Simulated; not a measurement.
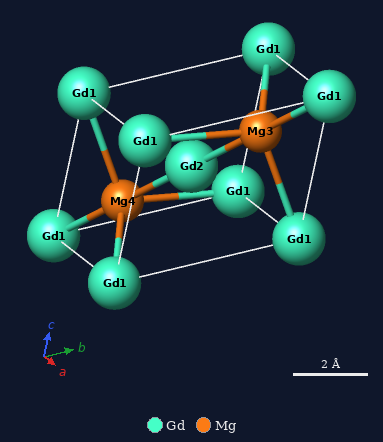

Fig. 1: The structure (ball-and-stick view of the reduced cell, seen slightly off an axis; atoms are numbered from 1 in the order of the input). Near neighbours in the crystal (not all of them lie inside the picture): Gd has 8 Mg at 3.31 Å; Mg has 8 Gd at 3.31 Å.

**Run report: GdMg, single-point calculation**

GdMg (Pm-3m, 4 atoms in the cell), computed with DFT, PBE, all-electron LAPW, scalar-relativistic, spin-polarised.

The structure derives from an entry of the Crystallography Open Database. It belongs to a series of runs on one base structure; here: moments start +-, LAPW. Figures and captions count atoms from 1; the log counts them from 0 in places.

## Input file
```yaml
crystal:
  lattice:
    - [3.824, 3.824, 0.0]
    - [3.824, 0.0, 3.824]
    - [3.824, 0.0, -3.824]
  atoms:
    - { symbol: Gd, position: [0.0, 0.0, 0.0], spin: 7.0 }
    - { symbol: Gd, position: [0.0, 0.5, 0.5], spin: -7.0 }
    - { symbol: Mg, position: [0.5, 0.25, 0.75] }
    - { symbol: Mg, position: [0.5, 0.75, 0.25] }
magnetization:
  spin_polarized: true
kpoints:
  mp_grid: { grid: [8, 8, 8] }
scf:
  occupations: { method: fermi_dirac, width: 0.05 }
hamiltonian:
  xc: pbe
  pseudopotentials: { kind: all_electron, lapw: { basis_error: 0.001 } }
output:
  forces: true
  stress: true
  eigenvalues: true
  populations: true
```

Machine: 2 threads of Intel Xeon (Granite Rapids), 16 GiB of memory available, shared host.

Launched with:
```bash
dft run input.yaml --threads 2 --pin off --max-ram 6144MiB --backend cpu --events-out ev --progress --plain --runs-dir out
```

## Output
```
Gd: projections on atomic orbitals take those of the free atom 1s2 2s2 2p6 3s2 3p6 3d10 4s2 4p6 4d10 4f7 5s2 5p6 5d1 6s2, of charge +0.00 (hamiltonian.pseudopotentials.projection_atoms)
Mg: projections on atomic orbitals take those of the free atom 1s2 2s2 2p6 3s2, of charge +0.00 (hamiltonian.pseudopotentials.projection_atoms)
LAPW: plane waves up to 6.080 Å⁻¹, error target 1.0e-3 eV per atom; small_component_spin mean_spin; Mg in spheres of 1.447 Å, 10 of its electrons in bands, Dirac shells []; Gd in spheres of 1.865 Å, 28 of its electrons in bands, Dirac shells [] (how accurate: hamiltonian.pseudopotentials.lapw.basis_error, Limitations)
Engine: dft, x86_64-unknown-linux-gnu
Pseudopotentials: kind: all_electron
Pseudopotential: Gd, LAPW, valence charge 28, lapw/all_electron/scalar/gaussian/Gd, Koelling and Harmon's equation, gaussian nucleus
Pseudopotential: Mg, LAPW, valence charge 10, lapw/all_electron/scalar/gaussian/Mg, Koelling and Harmon's equation, gaussian nucleus
Functional definition: PBE
  parameter kappa = 0.804
  parameter beta = 0.06672455060314922
  exchange = pbe_x(kappa = kappa, mu = beta*pi^2/3)
  correlation = pbe_c(beta = beta)
Crystal: 4 atoms, lattice volume = 111.837 Å³
Basis set: ecut = 140.8551815085554 eV, 411 PW (Γ), exchange–correlation at level 2
Bands: 54, of which v1, the nominal top of the filled ones, is band 38 counted from 1 (37 counted from 0)
Symmetry: 48 space group operations
Space group: Fm-3m (ITA 225), of the structure as read, at distance tolerance 4.8e-5 Å
Magnetic group: BNS 225.121 (UNI 1623), of the structure as read, at distance tolerance 4.8e-5 Å
k-points: 29 of 512
Non-local potential: Gd, projectors of the file, none
Non-local potential: Mg, projectors of the file, none
Initial density: superposition of atomic densities (chi_scale 0.1, normalization cell)
Starting moments: Σ|m| = 14 μB on 2 of 4 sites
Starting magnetic order: antiferromagnet; a translation exchanges its spin sublattices: spin-degenerate at every k-point
Initial wavefunctions: plane waves of lowest kinetic energy (no species holds an atomic orbital)
Functional: x = pbe(κ = 0.804, μ = 0.2195149727645171), c = pbe(β = 0.06672455060314922)
iter 1 solved again at ethr=1.28e-4 eV; its pass at ethr=1.00e-1 eV (dr2=9.71e-2 eV) is discarded
SCF iter   1: F=—  HF=-624289.508912 eV  |F-HF|=—  |Δ(HF+E_count)|=         —  Δρ=5.30e-3 (↑5.30e-3 ↓5.30e-3)  dr2=9.74e-2  dr2_m=9.86e-3  M=0.000 μB ∫|m|=14.538 μB  β_m=0.30  ethr=1.28e-4  ⟨swp⟩=2.9  Hψ=10165  notcnv=0
Mixer restart at iter 1: flushing history
preconditioner: auto → Kerker (q_TF=auto, 2.558 Å⁻¹)  [metal: Δε(μ)=0.035 eV  Ē_g=5.107 eV  σ=0.050 eV  W_gap=0.17  n_scr=26 (ndim 8)  ℏωp=17.2 eV  f_vac=0.000  D(μ)=4.65/eV (n_scr^D=50)]
spin=Collinear: Kerker preconditioning applied to the charge; magnetization (m = ρ↑ − ρ↓) channel mixes plain (no charge-response kernel on spin).
SCF iter   2: F=—  HF=-624289.459170 eV  |F-HF|=—  |Δ(HF+E_count)|=   4.97e-2  Δρ=4.29e-3 (↑4.29e-3 ↓4.29e-3)  dr2=6.63e-2  dr2_m=5.88e-3  M=0.000 μB ∫|m|=14.581 μB  β_m=0.50  ethr=1.28e-4  ⟨swp⟩=2.1  Hψ=4674  notcnv=0
SCF iter   3: F=—  HF=-624289.614082 eV  |F-HF|=—  |Δ(HF+E_count)|=   1.55e-1  Δρ=2.01e-3 (↑2.01e-3 ↓2.01e-3)  dr2=2.37e-2  dr2_m=5.06e-4  M=0.000 μB ∫|m|=14.615 μB  β_m=0.44  ethr=8.73e-5  ⟨swp⟩=2.5  Hψ=4706  notcnv=0
SCF iter   4: F=—  HF=-624289.660774 eV  |F-HF|=—  |Δ(HF+E_count)|=   4.67e-2  Δρ=1.29e-3 (↑1.29e-3 ↓1.29e-3)  dr2=1.02e-2  dr2_m=4.08e-5  M=0.000 μB ∫|m|=14.615 μB  β_m=0.72  ethr=3.12e-5  ⟨swp⟩=2.1  Hψ=4518  notcnv=0
SCF iter   5: F=—  HF=-624289.714296 eV  |F-HF|=—  |Δ(HF+E_count)|=   5.35e-2  Δρ=7.11e-4 (↑7.11e-4 ↓7.11e-4)  dr2=2.79e-3  dr2_m=3.86e-5  M=0.000 μB ∫|m|=14.568 μB  β_m=0.79  ethr=1.34e-5  ⟨swp⟩=2.1  Hψ=4595  notcnv=0
iter 6 solved again at ethr=6.35e-8 eV; its pass at ethr=3.67e-6 eV (dr2=4.83e-5 eV) is discarded
SCF iter   6: F=—  HF=-624289.719776 eV  |F-HF|=—  |Δ(HF+E_count)|=   5.48e-3  Δρ=9.58e-5 (↑9.58e-5 ↓9.58e-5)  dr2=4.87e-5  dr2_m=1.39e-6  M=0.000 μB ∫|m|=14.539 μB  β_m=0.73  ethr=6.35e-8  ⟨swp⟩=3.0  Hψ=7610  notcnv=0
SCF iter   7: F=—  HF=-624289.719853 eV  |F-HF|=—  |Δ(HF+E_count)|=   7.73e-5  Δρ=5.55e-5 (↑5.55e-5 ↓5.55e-5)  dr2=1.44e-5  dr2_m=1.17e-6  M=0.000 μB ∫|m|=14.533 μB  β_m=0.86  ethr=6.35e-8  ⟨swp⟩=2.0  Hψ=4545  notcnv=0
SCF iter   8: F=—  HF=-624289.719856 eV  |F-HF|=—  |Δ(HF+E_count)|=   2.59e-6  Δρ=2.02e-5 (↑2.02e-5 ↓2.02e-5)  dr2=5.38e-6  dr2_m=1.31e-8  M=0.000 μB ∫|m|=14.530 μB  β_m=0.93  ethr=1.89e-8  ⟨swp⟩=2.1  Hψ=4554  notcnv=0
SCF iter   9: F=—  HF=-624289.719854 eV  |F-HF|=—  |Δ(HF+E_count)|=   1.68e-6  Δρ=9.65e-6 (↑9.65e-6 ↓9.65e-6)  dr2=1.23e-6  dr2_m=3.76e-10  M=0.000 μB ∫|m|=14.530 μB  β_m=0.97  ethr=7.07e-9  ⟨swp⟩=2.0  Hψ=4548  notcnv=0
SCF iter  10: F=—  HF=-624289.719854 eV  |F-HF|=—  |Δ(HF+E_count)|=   2.41e-7  Δρ=3.85e-6 (↑3.85e-6 ↓3.85e-6)  dr2=1.85e-7  dr2_m=7.23e-10  M=0.000 μB ∫|m|=14.529 μB  β_m=0.98  ethr=1.62e-9  ⟨swp⟩=2.0  Hψ=4548  notcnv=0
SCF iter  11: F=-624289.719854 eV  HF=-624289.719854 eV  |F-HF|=1.85e-8  |Δ(HF+E_count)|=   4.05e-8  Δρ=1.45e-6 (↑1.45e-6 ↓1.45e-6)  dr2=1.16e-8  dr2_m=4.91e-10  M=0.000 μB ∫|m|=14.530 μB  ethr=2.44e-10  ⟨swp⟩=2.0  Hψ=4548  notcnv=0
SCF 1 converged in 11 iterations: F = -624289.719854 eV  dr2 = 1.16e-8
```

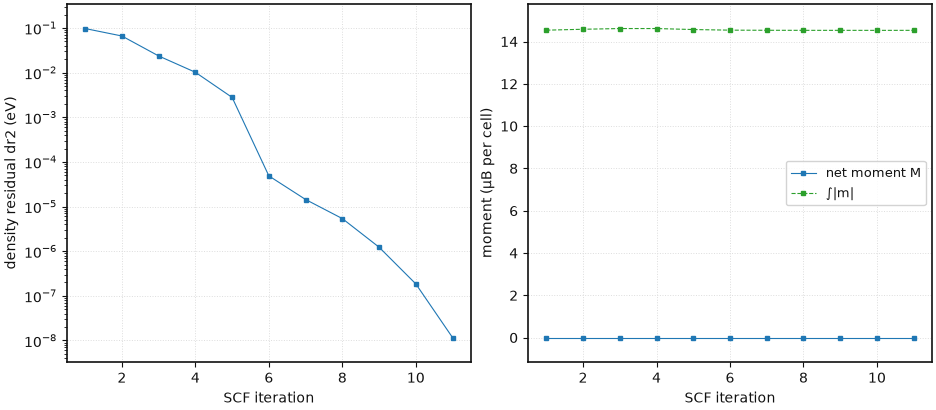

Fig. 2: Convergence of the self-consistent field: density residual dr2 and magnetic moment against the SCF iteration. The residual falls at every step. The net moment stays at 0.0 μB per cell.

```
SCF converged after 11 iterations
Magnetization: 0.0000 μB (38.0000 up, 38.0000 down)
Absolute magnetization: 14.5296 μB (∫|ρ↑−ρ↓|)
Spin contamination: 7.0883 ħ² per cell (⟨S²⟩ above its minimum at these occupations)
Per-site moments (μB) at R_I (Å): [(7.197527219054738, 1.864592511539281), (-7.197527219054738, 1.864592511539281), (0.0, 1.4470885831845182), (0.0, 1.4470885831845182)]
Free energy (F): -624289.719854 eV
Harris-Foulkes:  -624289.719854 eV  (|F-HF|=1.85e-8)
Internal energy: -624289.675524 eV  (E = F + TS)
E sigma→0 (E₀):  -624289.697689 eV
Entropy (-TS):   -0.044330 eV (-11.083 meV/atom)
Fermi energy:    10.515898 eV
--- Per-component energies (eV) ---
  E_band       = -3334.838267
  E_kinetic    = 677663.426157
  E_xc         = -14505.036904
  E_electrostatic = -1287448.064777  (all electrons and nuclei)
  E_smearing   = -0.044330  (= −TS)
  E_closure    = 0.000000  (closes the sum)
  E_atoms      = -624258.136486  (free atoms, spherical and without spin; not in F)
  Σ components = -624289.719854   (vs F -624289.719854, Δ=0.00e0)
  Basis errors (estimates in eV, not in F): energy 2.9e-4 per atom: plane waves 2.0e-4 (1.0e-4 summed), levels above the bands 1.1e-45, relativity 1.3e-7, radial functions 8.8e-5, core shells 8.8e-8; eigenvalues (radial functions only) 2.1e-6; not estimated: angular momenta, meshes, grids; target (lapw.basis_error) 1.0e-3; muffin-tin radii Mg 1.447 Å, Gd 1.865 Å
--- Forces (eV/Å), atoms counted from 1 ---
  atom   1  Gd    -0.00000000    -0.00000000     0.00000000
  atom   2  Gd    -0.00000000    -0.00000000     0.00000000
  atom   3  Mg     0.00000000     0.00000000    -0.00000000
  atom   4  Mg     0.00000000     0.00000000    -0.00000000
  max |Σ_I F_I| component: 4.04e-30 eV/Å
--- Stress (GPa, compression-positive) ---
        0.241959       0.000000       0.000000
        0.000000       0.241959       0.000000
        0.000000       0.000000       0.241959
  P = ⅓ Tr σ = 0.2420 GPa (2.420 kbar)
--- Band table (eV; the first three rows and the last of 58) ---
  k-point 0 ↑: bands = ["-132.9879", "-132.9879", "-132.9764", "-132.9764", "-132.9764", "-127.1042", "-127.1042", "-127.1042", "-127.1011", "-127.1011", "-64.8452", "-64.8451", "-34.7183", "-31.6038", "-31.6038", "-31.6038", "-31.6022", "-31.6022", "-31.6022", "-31.5986", "-12.1491", "-12.1491", "-12.1491", "-9.8434", "-9.8434", "-9.8434", "4.9355", "5.8117", "5.8294", "5.8294", "5.8294", "5.8625", "5.8625", "5.8625", "9.1853", "9.1853", "9.1853", "10.2222", "10.2222", "10.8408", "11.0000", "11.0000", "11.0000", "11.0164", "11.0164", "11.0164", "12.6204", "14.4131", "14.4131", "14.4131", "14.4247", "14.4247", "14.4247", "15.4622"]
  k-point 1 ↑: bands = ["-132.9879", "-132.9879", "-132.9764", "-132.9764", "-132.9764", "-127.1042", "-127.1042", "-127.1042", "-127.1011", "-127.1011", "-64.8452", "-64.8451", "-34.7183", "-31.6082", "-31.6037", "-31.6037", "-31.6036", "-31.6023", "-31.6023", "-31.5927", "-12.1500", "-12.1489", "-12.1489", "-9.8465", "-9.8446", "-9.8446", "5.0930", "5.8128", "5.8286", "5.8294", "5.8294", "5.8608", "5.8608", "5.8626", "8.9652", "9.2884", "9.2884", "10.2664", "10.2664", "10.9148", "10.9881", "11.0000", "11.0000", "11.0167", "11.0222", "11.0222", "12.9809", "13.5684", "13.9264", "13.9264", "13.9541", "14.1929", "14.1929", "15.7041"]
  k-point 2 ↑: bands = ["-132.9879", "-132.9879", "-132.9764", "-132.9764", "-132.9764", "-127.1042", "-127.1042", "-127.1042", "-127.1011", "-127.1011", "-64.8452", "-64.8451", "-34.7182", "-31.6146", "-31.6035", "-31.6035", "-31.6033", "-31.6024", "-31.6024", "-31.5865", "-12.1523", "-12.1485", "-12.1485", "-9.8537", "-9.8473", "-9.8473", "5.5483", "5.8153", "5.8273", "5.8295", "5.8295", "5.8570", "5.8570", "5.8627", "8.4973", "9.5775", "9.5775", "10.3849", "10.3849", "10.9301", "10.9967", "10.9967", "10.9971", "11.0172", "11.0445", "11.0445", "12.4577", "12.8646", "13.1774", "13.1774", "13.6145", "13.6145", "14.1094", "16.1612"]
  k-point 28 ↓: bands = ["-132.9879", "-132.9879", "-132.9764", "-132.9764", "-132.9764", "-127.1042", "-127.1042", "-127.1042", "-127.1011", "-127.1011", "-64.8451", "-64.8451", "-34.7182", "-31.6242", "-31.6038", "-31.6030", "-31.6030", "-31.6019", "-31.6019", "-31.5782", "-12.1588", "-12.1588", "-12.1498", "-9.8543", "-9.8489", "-9.8489", "5.8246", "5.8285", "5.8285", "5.8300", "5.8538", "5.8538", "5.8545", "7.9225", "7.9225", "8.4098", "8.5284", "10.7973", "10.7973", "10.9793", "10.9825", "11.0367", "11.0432", "11.0432", "11.3524", "11.4195", "11.4195", "11.5023", "12.0324", "12.8286", "13.5809", "13.5809", "15.8131", "15.9417"]
--- Löwdin populations: 4 sites ---
  site symbol       q [e]    m [muB]
     0     Gd     64.6564     7.3788
     1     Gd     64.6564    -7.3788
     2     Mg     10.9947     0.0000
     3     Mg     10.9947     0.0000
  spilling = 0.004591 (of n_electrons = 152.000000)
```

## File populations.tsv
```
# site	symbol	l	j	q_up	q_dn
# orbitals = lowdin
# n_electrons = 152.000000
# spilling = 0.004591
# projection_atom_Gd: 1s2 2s2 2p6 3s2 3p6 3d10 4s2 4p6 4d10 4f7 5s2 5p6 5d1 6s2
# projection_atom_Mg: 1s2 2s2 2p6 3s2
0	Gd	0_1S	-	1.000000	1.000000
0	Gd	0_2S	-	0.999995	0.999995
0	Gd	0_3S	-	0.999930	0.999932
0	Gd	0_4S	-	0.999249	0.999281
0	Gd	0_5S	-	0.987002	0.989545
0	Gd	0_6S	-	0.525788	0.453647
0	Gd	1_2P	-	3.000000	3.000000
0	Gd	1_3P	-	2.999999	2.999999
0	Gd	1_4P	-	2.999958	2.999965
0	Gd	1_5P	-	2.992968	2.989776
0	Gd	2_3D	-	4.999999	4.999998
0	Gd	2_4D	-	4.999982	4.999959
0	Gd	2_5D	-	1.516944	1.075061
0	Gd	3_4F	-	6.995822	0.131639
1	Gd	0_1S	-	1.000000	1.000000
1	Gd	0_2S	-	0.999995	0.999995
1	Gd	0_3S	-	0.999932	0.999930
1	Gd	0_4S	-	0.999281	0.999249
1	Gd	0_5S	-	0.989545	0.987002
1	Gd	0_6S	-	0.453647	0.525788
1	Gd	1_2P	-	3.000000	3.000000
1	Gd	1_3P	-	2.999999	2.999999
1	Gd	1_4P	-	2.999965	2.999958
1	Gd	1_5P	-	2.989776	2.992968
1	Gd	2_3D	-	4.999998	4.999999
1	Gd	2_4D	-	4.999959	4.999982
1	Gd	2_5D	-	1.075061	1.516944
1	Gd	3_4F	-	0.131639	6.995822
2	Mg	0_1S	-	0.999927	0.999927
2	Mg	0_2S	-	0.992795	0.992795
2	Mg	0_3S	-	0.505711	0.505711
2	Mg	1_2P	-	2.998903	2.998903
3	Mg	0_1S	-	0.999927	0.999927
3	Mg	0_2S	-	0.992795	0.992795
3	Mg	0_3S	-	0.505711	0.505711
3	Mg	1_2P	-	2.998903	2.998903
```

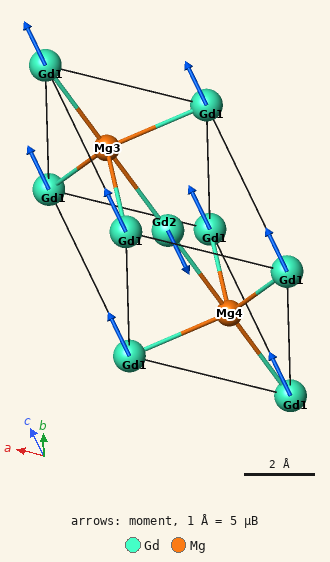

Fig. 3: Magnetic moments of the sites as blue arrows (ball-and-stick view of the reduced cell, seen at an oblique angle; atoms are numbered from 1 in the order of the input); small moments hardly show. The run is collinear, so the axis drawn is arbitrary. Site moments: Gd1 (7.20 μB); Gd2 (−7.20 μB). They are counted near the atoms and needn't add up to the moment of the cell.

## Key numbers

- outcome: converged
- space group (tolerance 0.01 Å): Pm-3m (221)
- electrons in bands (core shells apart): 76
- free energy: −624289.7199 eV
- Fermi energy: 10.516 eV
- net moment of the cell: 0.00 μB
- integrated absolute moment: 14.53 μB
- pressure: 0.24 GPa
- largest force (length of the vector): under 0.001 eV/Å
- wall time: 11 s (CPU time 20 s)
- peak memory: 0.63 GiB
